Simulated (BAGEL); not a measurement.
# B3LYP/6-31G(d) (density fitting with qzvpp-jkfit, spherical functions) run of CH3F (fluoromethane)

What is the energy change on altering one bond length of CH3F (fluoromethane) at B3LYP/6-31G* (density fitting with qzvpp-jkfit, spherical functions)? 

The calculation is run with BAGEL 1.2.2.

7 further runs of the same task are left out: 5 that didn't finish, 2 set aside as unsound or not needed. Runs told in other sessions of the task aren't counted.

**The experiment to reproduce.**

From NIST CCCBDB, for the gas: dipole moment 1.85 D.

How close the calculation comes is told below.

**1. The molecule**

CH3F: 5 atoms, total charge 0, spin state singlet. SMILES: `CF`. The shape is that of a PBE0-D4/def2-TZVP optimisation.

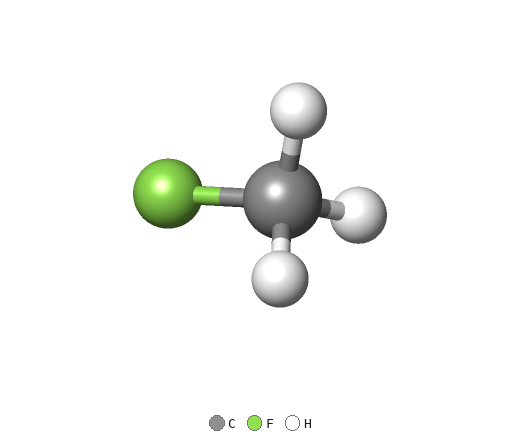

The structure, seen from a chosen angle (carbon grey, fluorine green, hydrogen white).

**2. The energy at B3LYP/6-31G(d) (density fitting with qzvpp-jkfit, spherical functions)**

Contents of input.json:

```json
{ "bagel": [

{
  "title": "molecule",
  "basis": "6-31gs.json",
  "df_basis": "qzvpp-jkfit",
  "angstrom": true,
  "geometry": [
    { "atom": "C", "xyz": [   -0.050700,    0.032900,    0.007800 ] },
    { "atom": "F", "xyz": [    1.094100,   -0.710500,   -0.168600 ] },
    { "atom": "H", "xyz": [   -0.918700,   -0.626900,   -0.058000 ] },
    { "atom": "H", "xyz": [   -0.104800,    0.796000,   -0.772000 ] },
    { "atom": "H", "xyz": [   -0.019800,    0.508500,    0.990700 ] }
  ]
},
{ "title": "ks", "xc_func": "b3lyp" },
{ "title": "print", "file": "orbitals.molden", "orbitals": true }

]}
```

The basis set 6-31G* is read from a file made from the Basis Set Exchange's data (not shown).

The run is started by

```bash
$ BAGEL_NUM_THREADS=1 BAGEL input.json > input.out
```

The program printed:

```text
* using 1 threads per process

  ===============================================================
  ===============================================================

  *** Geometry ***

  { "atom" : "C", "xyz" : [     -0.095809,      0.062172,      0.014740 ] },
  { "atom" : "F", "xyz" : [      2.067549,     -1.342650,     -0.318608 ] },
  { "atom" : "H", "xyz" : [     -1.736091,     -1.184669,     -0.109604 ] },
  { "atom" : "H", "xyz" : [     -0.198043,      1.504222,     -1.458869 ] },
  { "atom" : "H", "xyz" : [     -0.037417,      0.960926,      1.872152 ] },

  Number of auxiliary basis functions:      206

  Since a DF basis is specified, we compute 2- and 3-index integrals:
    o Being stored without compression. Storage requirement is 0.002 GB

  Number of basis functions:       34
  Number of electrons      :       18

    * METHOD: MOLECULE                             0.03

  *** Kohn-Sham DFT ***

    * Removing 7047 points whose weight is below 1.00e-10
    * Grid points: 67483

  === Nuclear Repulsion ===
    37.4512500556

       - DIIS with orbital gradients will be used.

  === KS iteration (b3lyp / 6-31gs.json) ===
      0       -126.41261686          0.23274395           0.07
      1       -114.89418470          0.22680735           0.06
      2       -120.32710858          0.23910203           0.05
      3       -138.00596270          0.12903179           0.05
      4       -138.83283334          0.10002366           0.05
      5       -139.26672753          0.07296168           0.05
      6       -139.71575016          0.01301777           0.05
      7       -139.72965265          0.00542108           0.05
      8       -139.73186867          0.00030028           0.05
      9       -139.73187786          0.00010235           0.05
     10       -139.73187893          0.00000364           0.05
     11       -139.73187893          0.00000019           0.05
     12       -139.73187893          0.00000004           0.06
     13       -139.73187893          0.00000000           0.05
    * SCF iteration converged.

    * Permanent dipole moment:
           (    0.554273,    -0.359895,    -0.085412) a.u.

    * METHOD: KS                                   0.89

    * METHOD: PRINT                                0.00

  ===============================================================
```

Run time: 1.1 s. Hardware: 1 thread of Arm Neoverse V2, shared host.

**3. The distorted shape**

Contents of input.json:

```json
{ "bagel" : [

{
  "title" : "molecule",
  "basis" : "6-31gs.json",
  "df_basis" : "qzvpp-jkfit",
  "angstrom" : true,
  "geometry" : [
    { "atom" : "C", "xyz" : [      -0.034471,      -0.196017,       0.241726 ] },
    { "atom" : "F", "xyz" : [       1.110329,      -0.939417,       0.065326 ] },
    { "atom" : "H", "xyz" : [      -0.902471,      -0.855817,       0.175926 ] },
    { "atom" : "H", "xyz" : [      -0.104800,       0.796000,      -0.772000 ] },
    { "atom" : "H", "xyz" : [      -0.003571,       0.279583,       1.224626 ] }
  ]
},

{
  "title" : "ks",
  "xc_func" : "b3lyp"
},

{
  "title" : "print",
  "file" : "orbitals.molden",
  "orbitals" : true
}

]}
```

The basis set 6-31G* is read from a file made from the Basis Set Exchange's data (not shown).

The run is started by

```bash
$ BAGEL_NUM_THREADS=1 BAGEL input.json > input.out
```

The program printed:

```text
* using 1 threads per process

  ===============================================================
  ===============================================================

  *** Geometry ***

  { "atom" : "C", "xyz" : [     -0.065141,     -0.370418,      0.456796 ] },
  { "atom" : "F", "xyz" : [      2.098218,     -1.775241,      0.123448 ] },
  { "atom" : "H", "xyz" : [     -1.705423,     -1.617260,      0.332452 ] },
  { "atom" : "H", "xyz" : [     -0.198043,      1.504222,     -1.458869 ] },
  { "atom" : "H", "xyz" : [     -0.006748,      0.528335,      2.314208 ] },

  Number of auxiliary basis functions:      206

  Since a DF basis is specified, we compute 2- and 3-index integrals:
    o Being stored without compression. Storage requirement is 0.002 GB

  Number of basis functions:       34
  Number of electrons      :       18

    * METHOD: MOLECULE                             0.03

  *** Kohn-Sham DFT ***

    * Removing 6620 points whose weight is below 1.00e-10
    * Grid points: 67910

  === Nuclear Repulsion ===
    36.4314376550

       - DIIS with orbital gradients will be used.

  === KS iteration (b3lyp / 6-31gs.json) ===
      0       -126.33115418          0.22953891           0.07
      1       -115.02362546          0.22205978           0.06
      2       -120.64346276          0.23598574           0.05
      3       -137.70212195          0.13430125           0.05
      4       -138.68534619          0.10418159           0.05
      5       -139.13778969          0.07855574           0.05
      6       -139.66587052          0.01792678           0.05
      7       -139.69253948          0.00721551           0.05
      8       -139.69632794          0.00068546           0.05
      9       -139.69637427          0.00021117           0.05
     10       -139.69637884          0.00001224           0.05
     11       -139.69637885          0.00000243           0.05
     12       -139.69637885          0.00000019           0.05
     13       -139.69637885          0.00000010           0.05
     14       -139.69637885          0.00000003           0.05
     15       -139.69637885          0.00000002           0.05
     16       -139.69637885          0.00000000           0.05
    * SCF iteration converged.

    * Permanent dipole moment:
           (    0.525856,    -0.238308,    -0.192702) a.u.

    * METHOD: KS                                   1.05

    * METHOD: PRINT                                0.00

  ===============================================================
```

Wall time 1.2 s (1 thread of Arm Neoverse V2, shared host).

**4. Summary of results**

At B3LYP/6-31G* (density fitting with qzvpp-jkfit, spherical functions):

```
                                                         quantity          value
                                        first shape: total energy  -139.73188 Eh
                                       first shape: dipole moment         1.69 D
                                         first shape: HOMO energy       -9.01 eV
                                         first shape: LUMO energy        2.89 eV
                                       first shape: HOMO–LUMO gap       11.91 eV
                                    distorted shape: total energy  -139.69638 Eh
                                   distorted shape: dipole moment         1.55 D
                                     distorted shape: HOMO energy       -8.63 eV
                                     distorted shape: LUMO energy        1.27 eV
                                   distorted shape: HOMO–LUMO gap        9.89 eV
energy change with the C1–H4 bond stretched from 1.092 to 1.420 Å       0.966 eV
```

In words: With the C1–H4 bond stretched from 1.092 to 1.420 Å the energy rises by 0.97 eV (22.3 kcal/mol). The first shape isn't relaxed at this level, so the change isn't measured from a minimum. The measured dipole moment is 1.85 D (NIST CCCBDB); the computed value is 0.16 D (8 %) too low.
